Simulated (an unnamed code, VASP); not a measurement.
# NaH in two plane-wave programs

Aim: how closely do two programs agree when they are given the same cell, functional and k mesh? The cell comes out of the VASP series on this material, whose earlier steps may have relaxed, scaled or displaced it; both programs get it as it stands.

Program: the unnamed code. Level of theory: plane waves, with VASP 6.6.1 beside it; relaxation of cell and atoms at PBEsol with D3(BJ) and relaxation of cell and atoms at r2SCAN. Results are calculated unless marked as measured.

### Step 1. The structure

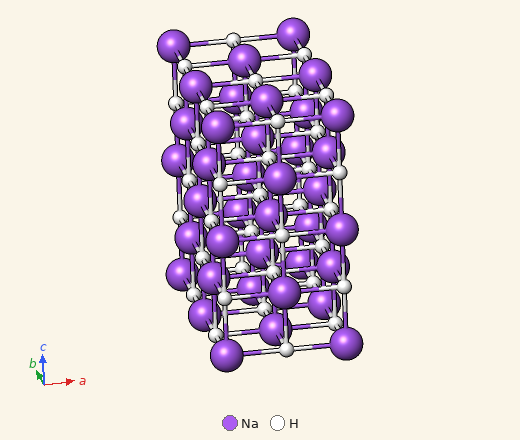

Start, viewed slightly off an axis; sodium purple, hydrogen white. 1×2×2 cells are drawn. This picture shows the conventional cell, with its axes. Some periodic images of atoms are drawn too.

Structure file:

```
Na H
1.0
     0.00000    2.33811    2.33811
     2.33811    0.00000    2.33811
     2.33811    2.33811    0.00000
Na H
1 1
Direct
  0.00000 0.00000 0.00000
  0.50000 0.50000 0.50000
```

### Step 2. VASP: relaxation of cell and atoms, PBEsol with D3(BJ)

The relaxed volume is the usual yardstick between codes: its relative difference is about their pressure difference at one cell divided by the bulk modulus.

Lines of VASP's logs that name or quote its potential files are left out.

INCAR

```
SYSTEM = NaH
PREC = Accurate
ENCUT = 450
EDIFF = 1E-06
NELM = 100
ISMEAR = 0
SIGMA = 0.03
LREAL = .FALSE.
ALGO = Normal
GGA = PS
IVDW = 12
NBANDS = 10
LORBIT = 11
LWAVE = .FALSE.
LCHARG = .FALSE.
KPAR = 4
IBRION = 2
NSW = 50
ISIF = 3
EDIFFG = -0.006
```

POSCAR

```
NaH
1.0
    0.0000000000      2.3381077235      2.3381077235
    2.3381077235      0.0000000000      2.3381077235
    2.3381077235      2.3381077235      0.0000000000
Na H
1 1
Direct
    0.0000000000      0.0000000000      0.0000000000
    0.5000000000      0.5000000000      0.5000000000
```

KPOINTS

```
Automatic mesh
0
Gamma
8 8 8
0 0 0
```

The projector-augmented-wave data sets are Na_pv and H (PBE family, release 64).

The run is started by

```bash
> mpirun -np 4 vasp_std
```

Numbers of over 12 decimals in the logs are rounded to 6 here.

Log:

```text
[banner, memory and clock lines left out]
running    4 mpi-ranks, on    1 nodes
 distrk:  each k-point on    1 cores,    4 groups
 distr:  one band on    1 cores,    1 groups

 POSCAR found type information on POSCAR NaH
 POSCAR found :  2 types and       2 ions
|                                                                             |
|               ----> ADVICE to this user running VASP <----                  |
|                                                                             |
|     You enforced a specific xc type in the INCAR file but a different       |
|     [... a line on the potential file left out ...]
|     I HOPE YOU KNOW WHAT YOU ARE DOING!                                     |
|                                                                             |

 LDA part: xc-table for (Slater+PW92), standard interpolation
 POSCAR, INCAR and KPOINTS ok, starting setup
 FFT: planning ... GRIDC
 FFT: planning ... GRID_SOFT
 FFT: planning ... GRID
 WAVECAR not read
 entering main loop
       N       E                     dE             d eps       ncg     rms          rms(c)
DAV:   1     0.317703325234E+02    0.31770E+02   -0.43516E+03   582   0.740E+02
DAV:   2    -0.448845558061E+01   -0.36259E+02   -0.35931E+02   600   0.185E+02
DAV:   3    -0.545624993967E+01   -0.96779E+00   -0.96672E+00   728   0.320E+01
DAV:   4    -0.546153764583E+01   -0.52877E-02   -0.52872E-02   664   0.225E+00
DAV:   5    -0.546158953107E+01   -0.51885E-04   -0.51885E-04   652   0.227E-01    0.299E+00
DAV:   6    -0.515799770666E+01    0.30359E+00   -0.29371E-01   724   0.379E+00    0.141E+00
DAV:   7    -0.507065981898E+01    0.87338E-01   -0.27338E-01   650   0.263E+00    0.315E-01
DAV:   8    -0.507267015062E+01   -0.20103E-02   -0.66618E-03   648   0.112E+00    0.691E-02
DAV:   9    -0.507271296990E+01   -0.42819E-04   -0.56739E-04   708   0.321E-01    0.171E-02
DAV:  10    -0.507270325175E+01    0.97182E-05   -0.32735E-05   646   0.468E-02    0.263E-03
DAV:  11    -0.507270400551E+01   -0.75376E-06   -0.12213E-06   650   0.694E-03
   1 F= -.53696143E+01 E0= -.53696143E+01  d E =-.536961E+01
 curvature:   0.00 expect dE= 0.000E+00 dE for cont linesearch  0.000E+00
 trial: gam= 0.00000 g(F)=  0.295E-62 g(S)=  0.595E-04 ort = 0.000E+00 (trialstep = 0.100E+01)
 search vector abs. value=  0.595E-04
 bond charge predicted
       N       E                     dE             d eps       ncg     rms          rms(c)
DAV:   1    -0.507226938599E+01    0.43387E-03   -0.49898E-03   634   0.128E+00    0.890E-02
DAV:   2    -0.507215228140E+01    0.11710E-03   -0.12443E-04   642   0.208E-01    0.453E-02
DAV:   3    -0.507210953652E+01    0.42745E-04   -0.61473E-05   646   0.141E-01    0.444E-03
DAV:   4    -0.507210620763E+01    0.33289E-05   -0.24375E-06   582   0.287E-02    0.560E-04
DAV:   5    -0.507210613808E+01    0.69550E-07   -0.19911E-08   316   0.209E-03
   2 F= -.53696582E+01 E0= -.53696582E+01  d E =-.438226E-04
 trial-energy change:   -0.000044  1 .order   -0.000042   -0.000059   -0.000025
 step:   1.7164(harm=  1.7164)  dis= 0.00000  next Energy=    -5.369665 (dE=-0.511E-04)
 reached required accuracy - stopping structural energy minimisation
```

Hardware: 4 MPI ranks of Intel Xeon 6975P-C (Granite Rapids), shared host.

Parts of OUTCAR (step 2):

```text
ion  position               nearest neighbor table
   1  0.000  0.000  0.000-
   2  0.500  0.500  0.500-

  LATTYP: Found a face centered cubic cell.
 ALAT       =     4.6762154470

 Subroutine GETGRP returns: Found 48 space group operations
 (whereof 48 operations were pure point group operations)

The static configuration has the point symmetry O_h .

 Found     29 irreducible k-points:

   k-points           NKPTS =     29   k-points in BZ     NKDIM =     29   number of bands    NBANDS=     10

   dimension x,y,z NGX =    24 NGY =   24 NGZ =   24
   dimension x,y,z NGXF=    48 NGYF=   48 NGZF=   48

   ENCUT  =  450.0 eV  33.07 Ry    5.75 a.u.   5.72  5.72  5.72*2*pi/ulx,y,z

   NELECT =       8.0000    total number of electrons

 k-points in reciprocal lattice and weights: Automatic mesh
   0.00000000  0.00000000  0.00000000       0.002
   0.12500000  0.00000000  0.00000000       0.016
   0.25000000  0.00000000  0.00000000       0.016
   0.37500000  0.00000000  0.00000000       0.016
   0.50000000  0.00000000  0.00000000       0.008
   0.12500000  0.12500000  0.00000000       0.012
   0.25000000  0.12500000  0.00000000       0.047
   0.37500000  0.12500000  0.00000000       0.047
   0.50000000  0.12500000  0.00000000       0.047
[...]
-0.37500000  0.50000000  0.12500000       0.023
  -0.25000000  0.50000000  0.25000000       0.012

 Edisp (eV)   -0.29691

 average (electrostatic) potential at core
       1 -48.3035       2 -33.4035

 E-fermi :  -0.5801

 k-point     1 :       0.0000    0.0000    0.0000
  band No.  band energies     occupation
      1     -22.5900      2.00000
      2     -22.5900      2.00000
      3     -22.5900      2.00000
      4      -4.7743      2.00000
      5      10.5801      0.00000
      6      15.4010      0.00000
      7      15.4010      0.00000
      8      15.4010      0.00000
      9      16.6090      0.00000
    ...

 k-point     2 :       0.1250    0.0000    0.0000
  band No.  band energies     occupation
      1     -22.6104      2.00000
      2     -22.5923      2.00000
      3     -22.5923      2.00000
      4      -4.4790      2.00000
      5       9.5167      0.00000
      6      12.7304      0.00000
      7      14.6432      0.00000
      8      14.6432      0.00000
      9      17.4845      0.00000
    ...

 k-point     3 :       0.2500    0.0000    0.0000
  band No.  band energies     occupation
      1     -22.6589      2.00000
      2     -22.5981      2.00000
      3     -22.5981      2.00000
      4      -3.6392      2.00000
      5       6.8269      0.00000
      6      11.3158      0.00000
      7      13.8077      0.00000
      8      13.8077      0.00000
      9      17.4997      0.00000
    ...

 Edisp (eV)   -0.29755

  Total      -0.01197    -0.01197    -0.01197     0.00000     0.00000     0.00000
  in kB      -0.75167    -0.75167    -0.75167     0.00000     0.00000     0.00000
  external pressure =       -0.75 kB  Pullay stress =        0.00 kB

  energy-cutoff  :      450.00
  volume of cell :       25.51
      direct lattice vectors                 reciprocal lattice vectors
    -0.000000000  2.336490551  2.336490551    -0.213996158  0.213996158  0.213996158
     2.336490551  0.000000000  2.336490551     0.213996158 -0.213996158  0.213996158
     2.336490551  2.336490551 -0.000000000     0.213996158  0.213996158 -0.213996158

 POSITION                                       TOTAL-FORCE (eV/Angst)
 -----------------------------------------------------------------------------------
      4.67298      2.33649      2.33649        -0.000000      0.000000     -0.000000
      2.33649      2.33649      2.33649         0.000000     -0.000000      0.000000
 -----------------------------------------------------------------------------------
    total drift:                                0.000000      0.000000      0.000000

  FREE ENERGIE OF THE ION-ELECTRON SYSTEM (eV)
  ---------------------------------------------------
  free  energy   TOTEN  =        -5.3696581516 eV

  energy  without entropy=       -5.3696581516  energy(sigma->0) =       -5.36965815

 reached required accuracy - stopping structural energy minimisation

 total charge
# of ion       s       p       d       tot
------------------------------------------
    1        0.070   5.999   0.000   6.068
    2        0.514   0.001   0.000   0.515
--------------------------------------------------
tot          0.584   5.999   0.000   6.583

[... 3 further parts left out ...]
```

CONTCAR:

```
NaH
   1.00000000000000
    -0.0000000000000000    2.3364905509950806    2.3364905509950806
     2.3364905509950806    0.0000000000000000    2.3364905509950806
     2.3364905509950806    2.3364905509950806   -0.0000000000000000
  Na              H
     1     1
Direct
     0.0000000000000000    1.0000000000000000    1.0000000000000000
     0.5000000000000000    0.5000000000000000    0.5000000000000000
```

### Step 3. The unnamed code: relaxation of cell and atoms, PBEsol with D3(BJ)

The unnamed code runs on its default PAW (the set named soft_2) files.

The same cell, functional, mesh and smearing now go to the unnamed code, which takes its cutoff from its data sets.

input.yaml

```yaml
crystal:
  lattice:
    - [0.0, 2.3381077235, 2.3381077235]
    - [2.3381077235, 0.0, 2.3381077235]
    - [2.3381077235, 2.3381077235, 0.0]
  atoms:
    - { symbol: Na, position: [0.0, 0.0, 0.0] }
    - { symbol: H, position: [0.5, 0.5, 0.5] }
hamiltonian:
  xc: pbesol
  pseudopotentials: { kind: paw }
  dispersion: d3bj
kpoints:
  mp_grid: { grid: [8, 8, 8] }
scf:
  occupations: { method: gaussian, width: 0.03 }
relax:
  f_tol: 0.01
  max_steps: 60
  cell: { stress_tol: 0.05 }
output:
  forces: true
  stress: true
```

The run is started by

```bash
> dft run input.yaml --threads 4 --pin off --max-ram 9216MiB --backend cpu --events-out ev --progress --plain --runs-dir out
```

Log:

```text
Engine: dft, aarch64-unknown-linux-gnu
Pseudopotentials: kind: paw
Pseudopotential: Na, paw, valence charge 9, recommended cutoff 420 eV (normal), Na.paw
Pseudopotential: H, paw, valence charge 1, recommended cutoff 420 eV (normal), H.paw
Functional definition: PBEsol
  exchange = pbesol_x
  correlation = pbesol_c
Crystal: 2 atoms, lattice volume = 25.564 Å³
Basis set: ecut = 420 eV, 531 PW (Γ), exchange–correlation on 48×48×48 points (8 copies of the dense FFT grid, shifted against one another)
Bands: 9, of which v1, the nominal top of the filled ones, is band 5 counted from 1 (4 counted from 0)
Symmetry: 48 space group operations
Space group: Fm-3m (ITA 225), of the structure as read, at distance tolerance 2.9e-5 Å
k-points: 29 of 512
Non-local potential: Na, projectors of the file, l = 0: 3, l = 1: 2, l = 2: 1
Non-local potential: H, projectors of the file, l = 0: 2, l = 1: 1
PAW form: soft (Blöchl's): semilocal exchange-correlation on the pseudo side does not see the compensation charge
PAW frozen core: Na, regenerated for the run's functional, and the local potential with it (the file was generated under x = pbe(κ = 0.804, μ = 0.219515), c = pbe(β = 0.066725))
PAW one-centre angular grid: Na, 110 points (default); XC on 64 Gauss nodes
PAW one-centre angular grid: H, 110 points (default); XC on 64 Gauss nodes
Initial density: superposition of atomic densities (neutral atoms: chi_scale 0, normalization atom), corrected by the library's trained network
Initial wavefunctions: pseudopotential atomic-orbital guess
Functional: x = pbesol(κ = 0.804, μ = 0.123457), c = pbesol(β = 0.046)
SCF iter   1: F=—  HF=-1492.200070 eV  |F-HF|=—  |Δ(HF+E_count)|=         —  Δρ=6.87e-3  dr2=1.01e-2  ethr=1.77e-3  ⟨swp⟩=5.8  Hψ=1762  notcnv=0
preconditioner: auto → none  [insulator: Δε(μ)=3.627 eV  Ē_g=11.575 eV  σ=0.030 eV  W_gap=1.00  n_scr=8 (ndim 8)  ℏωp=10.4 eV  f_vac=0.000  D(μ)=0.00/eV (n_scr^D=0)  ε∞_Penn≈1.8]
SCF iter   2: F=—  HF=-1492.196358 eV  |F-HF|=—  |Δ(HF+E_count)|=   3.71e-3  Δρ=2.04e-3  dr2=9.66e-4  ethr=1.01e-4  ⟨swp⟩=1.9  Hψ=567  notcnv=0
SCF iter   3: F=—  HF=-1492.196074 eV  |F-HF|=—  |Δ(HF+E_count)|=   2.84e-4  Δρ=1.04e-4  dr2=1.31e-6  ethr=9.66e-6  ⟨swp⟩=2.0  Hψ=293  notcnv=0
SCF iter   4: F=—  HF=-1492.196071 eV  |F-HF|=—  |Δ(HF+E_count)|=   3.35e-6  Δρ=3.70e-5  dr2=1.76e-7  ethr=1.31e-8  ⟨swp⟩=2.4  Hψ=346  notcnv=0
iter 5 did not close the SCF: its close was put off for the readings that it lacked (scf_convergence_deferred on its scf_iter line)
SCF iter   5: F=-1492.196071 eV  HF=-1492.196071 eV  |F-HF|=1.62e-10  |Δ(HF+E_count)|=   3.38e-7  Δρ=5.03e-6  dr2=5.79e-9  ethr=1.76e-9  ⟨swp⟩=3.0  Hψ=406  notcnv=0
SCF iter   6: F=-1492.196071 eV  HF=-1492.196071 eV  |F-HF|=1.71e-11  |Δ(HF+E_count)|=   1.19e-9  Δρ=3.82e-7  dr2=1.15e-11  ethr=5.79e-11  ⟨swp⟩=1.9  Hψ=783  notcnv=0
SCF 1 converged in 6 iterations: F = -1492.196071 eV  dr2 = 1.15e-11
  greatest PAW one-centre occupation: 0.999 electrons in one spin orbital (limit 2), on the Na atom at site 0 (counted from 0), in its partial waves of l = 0
relax step   1: F+E_penalty+E_count = -1492.19607090 eV  Δ(F+E_penalty+E_count) = +0.000e0 eV  max|allowed force component| = 6.184e-31 eV/Å  Δτ_max = 0.0000 Å  P = +0.077 GPa  Ω = 25.564 Å³  (6 SCF iters, dr2 threshold 1.00e-7 eV, accepted)
[...]
relax step   2: F+E_penalty+E_count = -1492.19605982 eV  Δ(F+E_penalty+E_count) = +1.108e-5 eV  max|allowed force component| = 1.479e-31 eV/Å  Δτ_max = 0.0000 Å  P = +0.004 GPa  Ω = 25.631 Å³  energy of the carried Pulay correction = -2.794e-5 eV  (3 SCF iters, dr2 threshold 1.46e-8 eV, accepted)
[...]
relax step   3: F+E_penalty+E_count = -1492.19608220 eV  Δ(F+E_penalty+E_count) = -2.238e-5 eV  max|allowed force component| = 2.609e-31 eV/Å  Δτ_max = 0.0000 Å  P = +0.005 GPa  Ω = 25.631 Å³  stress off target by 5.00e-3 GPa  SCF on the basis re-selected at this cell (its energy is not comparable with the rows above)  (4 SCF iters)
basis re-selected at this cell: Δ(F+E_penalty+E_count) = -2.238e-5 eV, ΔP = +0.001 GPa vs the last step (what re-selecting the basis moved, of the pressure what is left beyond the Pulay correction that the steps carried, after the strain that the cell walked since its last selection, with what the two solves' SCF thresholds leave and, on support functions, any second-order correction that the steps lacked; it is no m [...]
SCF converged after 4 iterations
Free energy (F): -1492.196082 eV
Harris-Foulkes:  -1492.196082 eV  (|F-HF|=1.59e-12)
Internal energy: -1492.196082 eV  (E = F + TS)
E sigma→0 (E₀):  -1492.196082 eV
Fermi energy:    3.221411 eV
--- Per-component energies (eV) ---
  E_band       = -219.920532
  E_kinetic    = 134.380245
  E_local      = -1297.030332  (includes V_loc(G=0)·N_el)
  E_nonlocal   = 117.399674
  E_hartree    = 463.056555
  E_xc         = -47.455710
  E_vxc        = -61.471898  (∫ρ·V_xc dr)
  E_paw        = -253.783225  (= ΣΔE_a)
  E_vpaw       = -39.310215  (= ΣTr[D̂ρ^β])
  E_aug_tail   = -0.001111  (compensation charges beyond the density's cutoff)
  E_ewald      = -608.520684
  E_disp       = -0.296189  (pairwise vdW)
  E_core_change = 0.054694  (= ΣΔE_core)
  E_smearing   = -0.000000  (= −TS)
  E_closure    = 0.000000  (closes the sum)
  Σ components = -1492.196082   (vs F -1492.196082, Δ=0.00e0)
--- Forces (eV/Å), atoms counted from 1 ---
  atom   1  Na    -0.00000000     0.00000000     0.00000000
  atom   2  H      0.00000000    -0.00000000     0.00000000
  max |Σ_I F_I| component: 4.64e-31 eV/Å
--- Stress (GPa, compression-positive) ---
        0.004996       0.000000       0.000000
        0.000000       0.004996       0.000000
        0.000000       0.000000       0.004996
  P = ⅓ Tr σ = 0.0050 GPa (0.050 kbar)
--- Relaxed structure (2 steps of the walk, 2 accepted, 1 SCFs on fresh bases) ---
  F+E_penalty+E_count = -1492.19608220 eV   max|allowed force component| = 2.609e-31 eV/Å   (the final SCF, on the basis selected at the relaxed cell)
  cell:  # Å, volume = 25.6308 Å³
    - [0, 2.340152, 2.340152]
    - [2.340152, 0, 2.340152]
    - [2.340152, 2.340152, 0]
  atoms:
    - { symbol: Na, position: [0, 0, 0] }
    - { symbol: H, position: [0.5, 0.5, 0.5] }
```

Wall time 1.1 s (4 threads of Arm Neoverse N1, shared host); peak memory 0.25 GiB.

### Step 4. Differences

Known differences besides the PAW data sets themselves: both relaxations stop at a tolerance, which leaves soft axes loose, and VASP keeps its plane-wave basis; the data sets hold 10 valence electrons in the unnamed code (default PAW (the set named soft_2) files) and 8 in VASP; the cutoff is 420 eV in the unnamed code and 450 eV in VASP; the unnamed code makes its cores anew for this functional, VASP keeps those of its PBE data sets; VASP leaves aspherical gradient terms in its spheres out (LASPH is not set), the unnamed code keeps them; the unnamed code adds a Pulay correction to the stress that steers its cell, VASP none. Total energies have different zeros and are not compared.

Both answers:

| quantity | unnamed code | VASP | difference |
| --- | --- | --- | --- |
| volume (Å³) | 25.63 | 25.51 | +0.47 % |
| edge a after relaxation, in the typed setting (Å) | 3.309 | 3.304 | +0.16 % |

The walks stopped with 0.00 GPa left in the unnamed code and -0.08 GPa in VASP; each walk ends within a tolerance, so the volume difference is uncertain by about these residues over the bulk modulus, most in soft cells.

[end of part 1 of 2]

[Lines on the potential files, build, host, timing and source positions are cut from VASP's logs without a mark.]

[Logs are printed without paths, hosts, clocks, repeated set-up lines and the standing remarks that a program may print on its own settings, such as how far it seeks lower states.]

[Hosts, paths, dates, database ids (printed as entryN), source tags and the programs' standing remarks are cut or masked in the printed files.]
